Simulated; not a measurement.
# Run report: CH6SiZn, molecular dynamics (part 1 of 2)

- system: CH6SiZn
- method: RKS BLYP/def2-SVP

The geometry comes from this level: PBE0-D4/def2-TZVP. Figures and captions count atoms from 1; the log counts them from 0 in places.

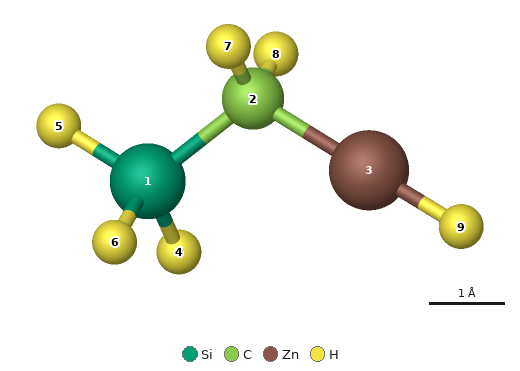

**Figure 1.** The starting structure (ball-and-stick view, seen at a tilt; atoms are numbered from 1 in the order of the input). Sticks mark near contacts. Bond lengths as drawn: C–H 1.10 Å, C–Si 1.86 Å, C–Zn 1.95 Å, H–Si 1.49 Å and H–Zn 1.54 Å.

### Input file
```yaml
crystal:
  periodic: [false, false, false]
  atoms:
    - {symbol: Si, position_ang: [-0.535594, 0.801115, -0.791780]}
    - {symbol: C, position_ang: [0.661941, -0.467544, -0.151555]}
    - {symbol: Zn, position_ang: [0.306850, -1.018422, 1.680074]}
    - {symbol: H, position_ang: [-1.929280, 0.272535, -0.755286]}
    - {symbol: H, position_ang: [-0.256617, 1.223591, -2.194620]}
    - {symbol: H, position_ang: [-0.504677, 2.027160, 0.056174]}
    - {symbol: H, position_ang: [1.681026, -0.067863, -0.199344]}
    - {symbol: H, position_ang: [0.631838, -1.356783, -0.790991]}
    - {symbol: H, position_ang: [0.033013, -1.459890, 3.130228]}
basis:
  gaussian: {orbitals: def2-SVP}
hamiltonian: {xc: {name: BLYP}}
md: {timestep: 1 fs, n_steps: 30, ensemble: nvt_nose_hoover, temperature: 300, initial_velocities: maxwell_boltzmann, seed: 426}
```

Run as:
```bash
dft run in.yaml --threads 4 --pin off --events-out ev --progress --plain --max-ram 10444MiB
```

### The program's output
```
Functional definition: BLYP
  name "BLYP"
  cite "Becke, Phys. Rev. A 38, 3098 (1988) doi:10.1103/PhysRevA.38.3098"
  cite "Lee, Yang & Parr, Phys. Rev. B 37, 785 (1988) doi:10.1103/PhysRevB.37.785"
  parameter beta = 0.0042
  parameter a = 0.04918
  parameter b = 0.132
  parameter c = 0.2533
  parameter d = 0.349
  exchange = b88_x(beta = beta)
  correlation = lyp_c(a = a, b = b, c = c, d = d)
1060 factors; their error is unknown
mean field evaluation 1: about -57410.0694 eV, gradient 7.7e1 eV
mean field evaluation 2: about -57378.3771 eV, gradient 1.3e2 eV
mean field evaluation 4: about -57422.1721 eV, gradient 9.6e0 eV
mean field evaluation 8: about -57422.3989 eV, gradient 1.4e-1 eV
mean field evaluation 16: about -57422.3356 eV, gradient 4.7e-5 eV
mean field -57422.33555500 eV, -2110.2319093894 hartree, gradient 4.7e-5 eV, S^2 0.000000; 0 other end points of the search recorded, 0 dependent functions left out
the calculation of the forces begins
reference -57422.33592449 eV, -2110.2319229677 hartree; 28, 28 occupied and 65, 65 virtual orbitals, 1060 factors
md step     0: t =     0.00 fs  T =   300.0 K  F+E_penalty+E_count = -57422.33555500 eV  E_kin = 0.271446 eV  conserved = -57422.06410901 eV  (26 SCF iters)
these checks for a lower state are left out or cut short: starts, cluster_reference, orbital_swaps, neighbouring_geometries, increment
1060 factors; their error is unknown
mean field -57422.31091001 eV, -2110.2310037027 hartree, gradient 2.0e-5 eV, S^2 0.000000; 0 other end points of the search recorded, 0 dependent functions left out
the calculation of the forces begins
reference -57422.31127953 eV, -2110.2310172822 hartree; 28, 28 occupied and 65, 65 virtual orbitals, 1060 factors
md step     1: t =     1.00 fs  T =   275.2 K  F+E_penalty+E_count = -57422.31091001 eV  E_kin = 0.249035 eV  conserved = -57422.06187592 eV  (28 SCF iters)
[... from here on the SCF iterations and repeated set-up lines of each step are left out, up to the last step ...]
md step     2: t =     2.00 fs  T =   201.6 K  F+E_penalty+E_count = -57422.24025223 eV  E_kin = 0.182453 eV  conserved = -57422.05780475 eV  (29 SCF iters)
md step     3: t =     3.00 fs  T =   142.1 K  F+E_penalty+E_count = -57422.18386158 eV  E_kin = 0.128561 eV  conserved = -57422.05531870 eV  (29 SCF iters)
md step     4: t =     4.00 fs  T =   137.8 K  F+E_penalty+E_count = -57422.18033357 eV  E_kin = 0.124685 eV  conserved = -57422.05569043 eV  (29 SCF iters)
md step     5: t =     5.00 fs  T =   183.1 K  F+E_penalty+E_count = -57422.22414942 eV  E_kin = 0.165628 eV  conserved = -57422.05860558 eV  (30 SCF iters)
md step     6: t =     6.00 fs  T =   229.9 K  F+E_penalty+E_count = -57422.27033472 eV  E_kin = 0.208062 eV  conserved = -57422.06242649 eV  (29 SCF iters)
md step     7: t =     7.00 fs  T =   220.6 K  F+E_penalty+E_count = -57422.26301552 eV  E_kin = 0.199632 eV  conserved = -57422.06362343 eV  (27 SCF iters)
md step     8: t =     8.00 fs  T =   146.9 K  F+E_penalty+E_count = -57422.19138325 eV  E_kin = 0.132894 eV  conserved = -57422.05880794 eV  (30 SCF iters)
md step     9: t =     9.00 fs  T =    83.0 K  F+E_penalty+E_count = -57422.12871103 eV  E_kin = 0.075083 eV  conserved = -57422.05400705 eV  (30 SCF iters)
md step    10: t =    10.00 fs  T =    93.3 K  F+E_penalty+E_count = -57422.14129755 eV  E_kin = 0.084375 eV  conserved = -57422.05735848 eV  (30 SCF iters)
md step    11: t =    11.00 fs  T =   137.6 K  F+E_penalty+E_count = -57422.18526701 eV  E_kin = 0.124484 eV  conserved = -57422.06130982 eV  (30 SCF iters)
md step    12: t =    12.00 fs  T =   154.5 K  F+E_penalty+E_count = -57422.19968851 eV  E_kin = 0.139794 eV  conserved = -57422.06054904 eV  (30 SCF iters)
md step    13: t =    13.00 fs  T =   143.6 K  F+E_penalty+E_count = -57422.18752064 eV  E_kin = 0.129891 eV  conserved = -57422.05842801 eV  (30 SCF iters)
md step    14: t =    14.00 fs  T =   134.5 K  F+E_penalty+E_count = -57422.17814006 eV  E_kin = 0.121735 eV  conserved = -57422.05735079 eV  (30 SCF iters)
md step    15: t =    15.00 fs  T =   146.2 K  F+E_penalty+E_count = -57422.18877564 eV  E_kin = 0.132293 eV  conserved = -57422.05759195 eV  (30 SCF iters)
md step    16: t =    16.00 fs  T =   175.3 K  F+E_penalty+E_count = -57422.21634918 eV  E_kin = 0.158628 eV  conserved = -57422.05903233 eV  (29 SCF iters)
md step    17: t =    17.00 fs  T =   198.5 K  F+E_penalty+E_count = -57422.23917668 eV  E_kin = 0.179583 eV  conserved = -57422.06115419 eV  (28 SCF iters)
md step    18: t =    18.00 fs  T =   185.9 K  F+E_penalty+E_count = -57422.22805787 eV  E_kin = 0.168162 eV  conserved = -57422.06172560 eV  (28 SCF iters)
md step    19: t =    19.00 fs  T =   139.3 K  F+E_penalty+E_count = -57422.18197952 eV  E_kin = 0.126068 eV  conserved = -57422.05798036 eV  (28 SCF iters)
md step    20: t =    20.00 fs  T =   117.7 K  F+E_penalty+E_count = -57422.15901918 eV  E_kin = 0.106536 eV  conserved = -57422.05475324 eV  (29 SCF iters)
md step    21: t =    21.00 fs  T =   160.6 K  F+E_penalty+E_count = -57422.20181254 eV  E_kin = 0.145296 eV  conserved = -57422.05902159 eV  (28 SCF iters)
md step    22: t =    22.00 fs  T =   211.1 K  F+E_penalty+E_count = -57422.25133506 eV  E_kin = 0.191005 eV  conserved = -57422.06316353 eV  (28 SCF iters)
md step    23: t =    23.00 fs  T =   204.1 K  F+E_penalty+E_count = -57422.24317396 eV  E_kin = 0.184658 eV  conserved = -57422.06172917 eV  (28 SCF iters)
md step    24: t =    24.00 fs  T =   148.8 K  F+E_penalty+E_count = -57422.18962067 eV  E_kin = 0.134662 eV  conserved = -57422.05850531 eV  (28 SCF iters)
md step    25: t =    25.00 fs  T =    92.9 K  F+E_penalty+E_count = -57422.13654920 eV  E_kin = 0.084049 eV  conserved = -57422.05628598 eV  (29 SCF iters)
md step    26: t =    26.00 fs  T =    74.0 K  F+E_penalty+E_count = -57422.11861719 eV  E_kin = 0.066990 eV  conserved = -57422.05558987 eV  (29 SCF iters)
md step    27: t =    27.00 fs  T =   103.8 K  F+E_penalty+E_count = -57422.14648174 eV  E_kin = 0.093901 eV  conserved = -57422.05674463 eV  (29 SCF iters)
md step    28: t =    28.00 fs  T =   161.9 K  F+E_penalty+E_count = -57422.20161024 eV  E_kin = 0.146446 eV  conserved = -57422.05964368 eV  (29 SCF iters)
md step    29: t =    29.00 fs  T =   203.6 K  F+E_penalty+E_count = -57422.24129626 eV  E_kin = 0.184179 eV  conserved = -57422.06204788 eV  (27 SCF iters)
these checks for a lower state are left out or cut short: starts, cluster_reference, orbital_swaps, neighbouring_geometries, increment
1060 factors; their error is unknown
mean field -57422.23541197 eV, -2110.2282292007 hartree, gradient 2.1e-5 eV, S^2 0.000000; 0 other end points of the search recorded, 0 dependent functions left out
the calculation of the forces begins
reference -57422.23578271 eV, -2110.2282428251 hartree; 28, 28 occupied and 65, 65 virtual orbitals, 1060 factors
1060 factors; their error is unknown
mean field evaluation 256: about -57422.2993 eV, gradient 1.6e-1 eV
mean field -57422.23541197 eV, -2110.2282292007 hartree, gradient 2.1e-5 eV, S^2 0.000000; 1 other end points of the search recorded, 0 dependent functions left out
the calculation of the forces begins
reference -57422.23578271 eV, -2110.2282428251 hartree; 28, 28 occupied and 65, 65 virtual orbitals, 1060 factors
md step    30: t =    30.00 fs  T =   199.7 K  F+E_penalty+E_count = -57422.23541197 eV  E_kin = 0.180690 eV  conserved = -57422.06016380 eV  (26 SCF iters)
```

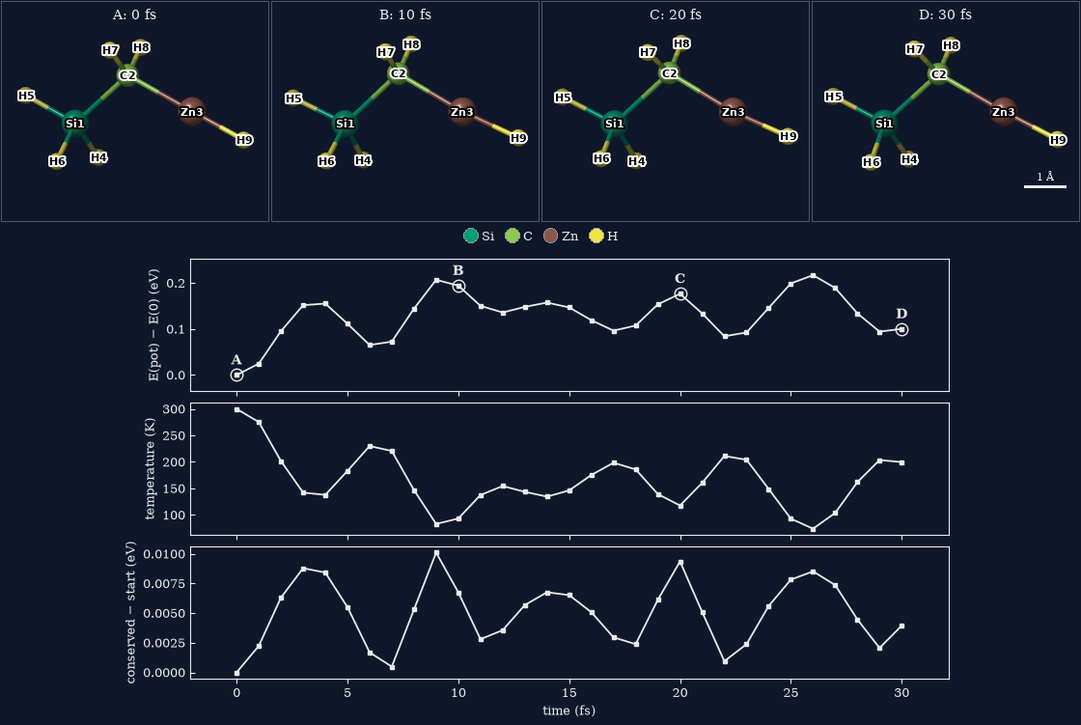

**Figure 2.** Frames of the molecular dynamics (ball-and-stick, seen at a tilt) above the curves, on which the letters mark them. The trajectory kept here has 31 frames over 30 fs. The temperature starts at 300 K, ranges from 74 to 300 K and averages 158 K over the second half. The potential energy ends 0.100 eV above its first value. The conserved quantity stays within 0.01 eV. After an unweighted best fit of the last frame on the first, the root-mean-square displacement is 0.07 Å, and H7 has moved furthest (0.15 Å).

```
Total energy: -57422.23578271 eV, -2110.2282428251 hartree
Atom 0 at    -0.549452     0.824042    -0.829307 Å, force     0.190940     0.001572     1.039169 eV/Å
Atom 1 at     0.674448    -0.484856    -0.178768 Å, force     0.350843     1.890900     0.653985 eV/Å
Atom 2 at     0.309075    -1.027416     1.701202 Å, force     0.209091    -0.012655    -0.092556 eV/Å
Atom 3 at    -1.947935     0.311069    -0.732737 Å, force    -0.238378    -0.034491    -0.228519 eV/Å
Atom 4 at    -0.229750     1.328987    -2.193618 Å, force    -0.047056     0.049736    -0.250425 eV/Å
Atom 5 at    -0.498515     1.998054     0.154669 Å, force     0.001806    -0.184708    -0.386807 eV/Å
Atom 6 at     1.675571     0.018420    -0.349719 Å, force    -0.341688    -0.353829     0.501164 eV/Å
Atom 7 at     0.702978    -1.344601    -0.802624 Å, force    -0.132771    -1.465048    -1.001879 eV/Å
Atom 8 at     0.045740    -1.522322     3.169658 Å, force     0.007212     0.108524    -0.234132 eV/Å
Dipole moment:     0.141371    -0.134418    -0.032767 e Å
```

### Trajectory as extended XYZ (Å, eV, eV/Å), 31 frames, from step=0 to step=30
```
9
Properties=species:S:1:pos:R:3:forces:R:3 step=0 time_fs=0.0 energy=-57422.33555 temperature=300.0
Si   -0.5356    0.8011   -0.7918   -0.1670   0.1887  -0.1148
C     0.6619   -0.4675   -0.1516   -0.0990  -0.0466   0.2778
Zn    0.3069   -1.0184    1.6801   -0.0146  -0.0724   0.1830
H    -1.9293    0.2725   -0.7553   -0.2455  -0.0802  -0.0022
H    -0.2566    1.2236   -2.1946    0.0414   0.0849  -0.2572
H    -0.5047    2.0272    0.0562   -0.0020   0.2196   0.1359
H     1.6810   -0.0679   -0.1993    0.5034   0.1821  -0.0282
H     0.6318   -1.3568   -0.7910    0.0005  -0.4360  -0.3120
H     0.0330   -1.4599    3.1302   -0.0172  -0.0401   0.1177
9
Properties=species:S:1:pos:R:3:forces:R:3 step=1 time_fs=1.0 energy=-57422.31091 temperature=275.2
Si   -0.5370    0.8019   -0.7914   -0.0689  -0.1917  -0.5384
C     0.6621   -0.4664   -0.1535   -0.0796  -1.0962  -0.3527
Zn    0.3072   -1.0180    1.6809   -0.0427  -0.1005   0.0712
H    -1.9329    0.2893   -0.7733   -0.2932  -0.1378   0.0473
H    -0.2649    1.2327   -2.1950    0.0635   0.0675  -0.2399
H    -0.4943    2.0026    0.0393    0.0006   0.6784   0.4787
H     1.6885   -0.0781   -0.1733    0.4263   0.1974  -0.0982
H     0.6453   -1.3942   -0.8150    0.0131   0.6283   0.4423
H     0.0294   -1.4755    3.1195   -0.0192  -0.0454   0.1897
9
Properties=species:S:1:pos:R:3:forces:R:3 step=2 time_fs=2.0 energy=-57422.24025 temperature=201.6
Si   -0.5385    0.8027   -0.7911   -0.0146  -0.5044  -0.9320
C     0.6622   -0.4662   -0.1558    0.1283  -1.7045  -0.7193
Zn    0.3075   -1.0177    1.6818   -0.0722  -0.1334  -0.0154
H    -1.9394    0.3048   -0.7909   -0.2860  -0.1715   0.0944
H    -0.2725    1.2425   -2.1977    0.0772   0.0389  -0.1828
H    -0.4840    1.9846    0.0271    0.0070   1.0501   0.7613
H     1.7001   -0.0864   -0.1482    0.1809   0.1508  -0.1671
H     0.6590   -1.4255   -0.8347   -0.0034   1.3180   0.9233
H     0.0256   -1.4916    3.1107   -0.0172  -0.0441   0.2377
9
Properties=species:S:1:pos:R:3:forces:R:3 step=3 time_fs=3.0 energy=-57422.18386 temperature=142.1
Si   -0.5400    0.8033   -0.7912    0.0028  -0.6331  -1.1926
C     0.6624   -0.4673   -0.1586    0.4198  -1.9151  -0.8330
Zn    0.3079   -1.0173    1.6827   -0.1031  -0.1695  -0.0705
H    -1.9486    0.3186   -0.8076   -0.2232  -0.1808   0.1392
H    -0.2794    1.2526   -2.2021    0.0843   0.0031  -0.0970
H    -0.4736    1.9766    0.0221    0.0080   1.2106   0.8956
H     1.7134   -0.0932   -0.1247   -0.1432   0.0829  -0.2367
H     0.6726   -1.4443   -0.8457   -0.0350   1.6356   1.1388
H     0.0216   -1.5081    3.1041   -0.0103  -0.0338   0.2562
9
Properties=species:S:1:pos:R:3:forces:R:3 step=4 time_fs=4.0 energy=-57422.18033 temperature=137.8
Si   -0.5414    0.8037   -0.7917    0.0014  -0.5174  -1.2563
C     0.6629   -0.4699   -0.1621    0.6764  -1.8097  -0.7358
Zn    0.3082   -1.0170    1.6835   -0.1352  -0.2081  -0.0927
H    -1.9599    0.3307   -0.8230   -0.1165  -0.1702   0.1817
H    -0.2855    1.2628   -2.2075    0.0874  -0.0347   0.0021
H    -0.4631    1.9802    0.0257   -0.0065   1.0960   0.8352
H     1.7253   -0.0993   -0.1035   -0.4384   0.0324  -0.3021
H     0.6858   -1.4474   -0.8457   -0.0702   1.6252   1.1236
H     0.0175   -1.5249    3.0999    0.0016  -0.0134   0.2443
9
Properties=species:S:1:pos:R:3:forces:R:3 step=5 time_fs=5.0 energy=-57422.22415 temperature=183.1
Si   -0.5429    0.8039   -0.7926    0.0002  -0.1999  -1.1337
C     0.6640   -0.4741   -0.1662    0.8106  -1.4016  -0.4339
Zn    0.3085   -1.0167    1.6844   -0.1682  -0.2491  -0.0854
H    -1.9724    0.3412   -0.8366    0.0138  -0.1472   0.2208
H    -0.2907    1.2726   -2.2128    0.0890  -0.0696   0.0983
H    -0.4527    1.9943    0.0373   -0.0395   0.7486   0.6076
H     1.7331   -0.1051   -0.0851   -0.6252   0.0227  -0.3544
H     0.6984   -1.4349   -0.8350   -0.0984   1.2795   0.8753
H     0.0135   -1.5418    3.0981    0.0176   0.0166   0.2053
9
Properties=species:S:1:pos:R:3:forces:R:3 step=6 time_fs=6.0 energy=-57422.27034 temperature=229.9
Si   -0.5443    0.8040   -0.7939    0.0106   0.2043  -0.8933
C     0.6657   -0.4793   -0.1706    0.7733  -0.6419   0.1028
Zn    0.3087   -1.0164    1.6852   -0.2009  -0.2931  -0.0561
H    -1.9847    0.3502   -0.8481    0.1451  -0.1198   0.2549
H    -0.2951    1.2818   -2.2172    0.0911  -0.0972   0.1773
H    -0.4426    2.0156    0.0547   -0.0850   0.2863   0.2937
H     1.7348   -0.1106   -0.0702   -0.6631   0.0625  -0.3848
H     0.7101   -1.4102   -0.8158   -0.1073   0.5445   0.3591
H     0.0096   -1.5586    3.0983    0.0363   0.0543   0.1466
9
Properties=species:S:1:pos:R:3:forces:R:3 step=7 time_fs=7.0 energy=-57422.26302 temperature=220.6
Si   -0.5458    0.8042   -0.7955    0.0362   0.5796  -0.6126
C     0.6681   -0.4851   -0.1750    0.5474   0.4629   0.8661
Zn    0.3090   -1.0162    1.6860   -0.2317  -0.3402  -0.0145
H    -1.9957    0.3581   -0.8572    0.2572  -0.0948   0.2819
H    -0.2986    1.2901   -2.2200    0.0949  -0.1144   0.2286
H    -0.4334    2.0396    0.0749   -0.1327  -0.1699  -0.0224
H     1.7302   -0.1156   -0.0589   -0.5426   0.1501  -0.3888
H     0.7207   -1.3803   -0.7933   -0.0845  -0.5699  -0.4154
H     0.0060   -1.5748    3.0999    0.0558   0.0965   0.0769
9
Properties=species:S:1:pos:R:3:forces:R:3 step=8 time_fs=8.0 energy=-57422.19138 temperature=146.9
Si   -0.5473    0.8046   -0.7974    0.0763   0.8585  -0.3440
C     0.6708   -0.4904   -0.1787    0.1618   1.6035   1.6437
Zn    0.3092   -1.0160    1.6868   -0.2583  -0.3894   0.0308
H    -2.0041    0.3652   -0.8636    0.3355  -0.0773   0.3004
H    -0.3012    1.2972   -2.2205    0.1010  -0.1195   0.2458
H    -0.4254    2.0620    0.0950   -0.1736  -0.5434  -0.2864
H     1.7204   -0.1191   -0.0513   -0.2806   0.2746  -0.3678
H     0.7305   -1.3558   -0.7747   -0.0361  -1.7464  -1.2282
H     0.0030   -1.5902    3.1022    0.0741   0.1394   0.0056
```

The run behind this (9 atoms in its input) took 21 s (wall time) on 4 threads of Intel Xeon Platinum 8488C. The host was shared, and the program was a development build.
